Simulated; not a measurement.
# H₂Br (doublet): correlated methods under varied settings at distance H1–H2 along a hydrogen transfer = 1.004 Å

Aim: run H₂Br (doublet) at one geometry under a spread of methods, basis sets, frozen cores, active spaces and options, and see what each costs and gives.

Computed with an electronic-structure code, Gaussian basis. Level: the settings change from run to run.

## (1) The system

The geometry derives from fragments relaxed apart (PBE0/def2-TZVP) and kept rigid, so it is no stationary point. A hydrogen atom is moved between rigid fragments. No spin-orbit coupling is included. The filled d shell of Br may be among the frozen orbitals whatever the setting's name suggests; the logs give the count.

3 atoms, charge 0, spin multiplicity 2.

Atoms are counted from 1 here; the program's logs count them from 0.

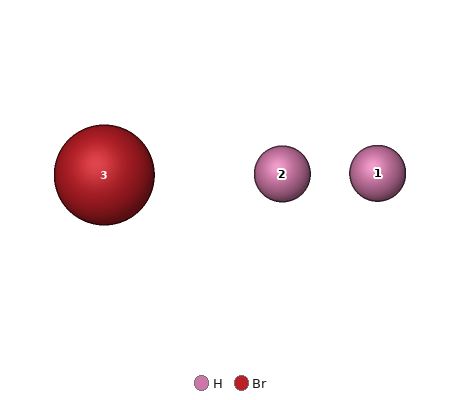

The geometry (hydrogen pink, bromine red); atoms are numbered from 1 in the order of the file.

## (2) BCCD(T) on ROHF/6-31G*

The input, in.yaml:

```yaml
crystal:
  periodic: [false, false, false]
  atoms:
    - {symbol: H, position_ang: [0.000000, 0.000000, -1.294333]}
    - {symbol: H, position_ang: [0.000000, 0.000000, -0.290333]}
    - {symbol: Br, position_ang: [0.000000, 0.000000, 1.584667]}
basis:
  gaussian: {orbitals: "6-31G*"}
magnetization: {spin_polarized: false, initial_magnetization: 1}
correlation: {method: bccd_t, electrons: outside_noble_gas}
accuracy: high
```

On the command line:

```bash
dft run in.yaml --threads 1 --pin off --events-out ev --progress --plain --max-ram 2393MiB
```

Log, cut to the lines that bear on the results:

```text
Functional definition: HF
  name "HF"
  cite "Fock, Z. Phys. 61, 126 (1930) doi:10.1007/BF01340294"
  parent pbe
[...]
594 factors; integrals over basis functions are off by at most 4.7e-9 eV
[...]
mean field -70019.29580181 eV, -2573.1616599332 hartree, gradient 5.0e-8 eV, S^2 0.750000; 9 other end points of the search recorded, 0 dependent functions left out
[...]
determinant -70019.29580181 eV, -2573.1616599332 hartree, with singles and doubles -70023.39529174 eV, -2573.3123134093 hartree
determinant -70018.78837270 eV, -2573.1430122572 hartree, with singles and doubles -70022.65664938 eV, -2573.2851688035 hartree
14 core orbitals not correlated: weight in the atoms' cores, before any rotation towards them, 1.000 or more for the frozen orbitals, at most 0.000 for the correlated occupied ones
reference -70019.29580181 eV, -2573.1616599332 hartree; 5, 4 occupied and 20, 21 virtual orbitals, 594 factors
second order -3.33228423 eV of doubles, -0.10362346 eV of singles
cycle   1  -4.10518230 eV  change   -9.0e-2 eV  update   1.6e-2
[...]
cycle  21  -4.10617160 eV  change   5.3e-10 eV  update  3.6e-10
perturbative correction -0.05893936 eV, -0.0021659814 hartree
Total energy: -70023.46091277 eV, -2573.3147249378 hartree
```

Wall time 3 s (1 thread of Arm Neoverse V1, shared host).

From the report: correlation -4.1651 eV; largest double amplitude 0.10.

## (3) CASCI(9,5)/STO-3G

in.yaml, as its differences from that of step 2:

```diff
@@ -7,5 +7,4 @@
 basis:
-  gaussian: {orbitals: "6-31G*"}
+  gaussian: {orbitals: STO-3G}
 magnetization: {spin_polarized: false, initial_magnetization: 1}
-correlation: {method: bccd_t, electrons: outside_noble_gas}
-accuracy: high
+correlation: {active_space: {window: {electrons: 9, orbitals: 5}, fixed_orbitals: true}}
```

The command is unchanged.

Log:

```text
Functional definition: HF
  name "HF"
  cite "Fock, Z. Phys. 61, 126 (1930) doi:10.1007/BF01340294"
  parent pbe
  exchange = exact_x
  correlation = 0
195 factors; integrals over basis functions are off by at most 2.8e-5 eV
mean field evaluation 1: about -69270.6746 eV, gradient 7.1e0 eV
mean field evaluation 2: about -69270.6760 eV, gradient 7.1e0 eV
mean field evaluation 4: about -69271.6643 eV, gradient 1.5e0 eV
mean field evaluation 8: about -69271.7424 eV, gradient 4.7e-6 eV
mean field evaluation 16: about -69271.4224 eV, gradient 4.0e-5 eV
mean field evaluation 32: about -69271.4224 eV, gradient 3.6e-2 eV
mean field -69271.74236914 eV, -2545.6895779924 hartree, gradient 9.6e-7 eV, S^2 0.750000; 7 other end points of the search recorded, 0 dependent functions left out
reference -69271.74236914 eV, -2545.6895779924 hartree; 19, 18 occupied and 1, 2 virtual orbitals, 195 factors
state -69271.74236914 eV, -2545.6895779924 hartree
Total energy: -69271.74236914 eV, -2545.6895779924 hartree
```

Run time: 0.18 s. Hardware: 1 thread of Arm Neoverse V1, shared host.

From the report: 3 determinants; active occupations 2.00, 2.00, 2.00, 2.00, 1.00. With so small a space the active step adds no correlation: the energy is the mean field's.

## (4) NEVPT2(1,4)/cc-pVDZ

in.yaml, as its differences from that of step 3:

```diff
@@ -7,4 +7,5 @@
 basis:
-  gaussian: {orbitals: STO-3G}
+  gaussian: {orbitals: cc-pVDZ}
 magnetization: {spin_polarized: false, initial_magnetization: 1}
-correlation: {active_space: {window: {electrons: 9, orbitals: 5}, fixed_orbitals: true}}
+correlation: {method: sc_nevpt2, electrons: outside_noble_gas, active_space: {window: {electrons: 1, orbitals: 4}}}
+scf: {lower_state_search: off}
```

The command is unchanged.

Log, cut to the lines that bear on the results:

```text
Functional definition: HF
  name "HF"
  cite "Fock, Z. Phys. 61, 126 (1930) doi:10.1007/BF01340294"
  parent pbe
[...]
403 factors; integrals over basis functions are off by at most 1.2e-3 eV
[...]
mean field -70027.08194920 eV, -2573.4477955723 hartree, gradient 2.7e-6 eV, S^2 0.750000; 0 other end points of the search recorded, 0 dependent functions left out
reference -70027.08194920 eV, -2573.4477955723 hartree; 19, 18 occupied and 18, 19 virtual orbitals, 403 factors
state -70027.08194920 eV, -2573.4477955723 hartree
state -70027.08194920 eV, -2573.4477955723 hartree; corrected -70030.76207082 eV, -2573.5830375473 hartree
WARN: 3 active orbitals are nearly empty or full. The corrections depend on them more than the energy does, and are more stable in an active space without them
Total energy: -70030.76207082 eV, -2573.5830375473 hartree
Checks for a lower state left out: stability, starts, cluster_reference, orbital_swaps, neighbouring_geometries, increment
```

Run time: 0.6 s. Hardware: 1 thread of Arm Neoverse V1, shared host.

From the report: 4 determinants; active occupations 1.00, 0.00, 0.00, 0.00. The report marks this result as in doubt.

## (5) MP2 on ROHF/6-31G*

The input, in.yaml:

```yaml
crystal:
  periodic: [false, false, false]
  atoms:
    - {symbol: H, position_ang: [0.000000, 0.000000, -1.294333]}
    - {symbol: H, position_ang: [0.000000, 0.000000, -0.290333]}
    - {symbol: Br, position_ang: [0.000000, 0.000000, 1.584667]}
basis:
  gaussian: {orbitals: "6-31G*"}
magnetization: {spin_polarized: false, initial_magnetization: 1}
correlation: {method: mp2, electrons: all}
```

Launched as before.

Log, cut to the lines that bear on the results:

```text
Functional definition: HF
  name "HF"
  cite "Fock, Z. Phys. 61, 126 (1930) doi:10.1007/BF01340294"
  parent pbe
[...]
395 factors; integrals over basis functions are off by at most 6.7e-4 eV
[...]
mean field -70019.29577223 eV, -2573.1616588460 hartree, gradient 3.5e-6 eV, S^2 0.750000; 10 other end points of the search recorded, 0 dependent functions left out
[...]
reference -70019.29577223 eV, -2573.1616588460 hartree; 19, 18 occupied and 20, 21 virtual orbitals, 395 factors
second order -8.82009713 eV of doubles, -0.10543498 eV of singles
Total energy: -70028.22130434 eV, -2573.4896661011 hartree
```

It took 1.6 s on 1 thread of Arm Neoverse V1, shared host.

## (6) The runs in one table

 † marks a result that the program doubts.

```csv
level,correlated,functions,energy (eV),time
BCCD(T) on ROHF/6-31G*,outside noble gas,39,-70023.4609,3 s
"CASCI(9,5)/STO-3G",,20,-69271.7424,0.18 s
"NEVPT2(1,4)/cc-pVDZ †",outside noble gas,37,-70030.7621,0.6 s
MP2 on ROHF/6-31G*,all,39,-70028.2213,1.6 s
```

## (7) Summary of results

```
quantity                        value
    runs                            4
quickest    CASCI(9,5)/STO-3G, 0.18 s
 slowest  BCCD(T) on ROHF/6-31G*, 3 s
```

**Reading.** Total energies in different bases, with other cores or another treatment of relativity can't be set against each other. BCCD(T) on ROHF/6-31G* took 16 times as long as CASCI(9,5)/STO-3G; the jobs differ in more than the method.
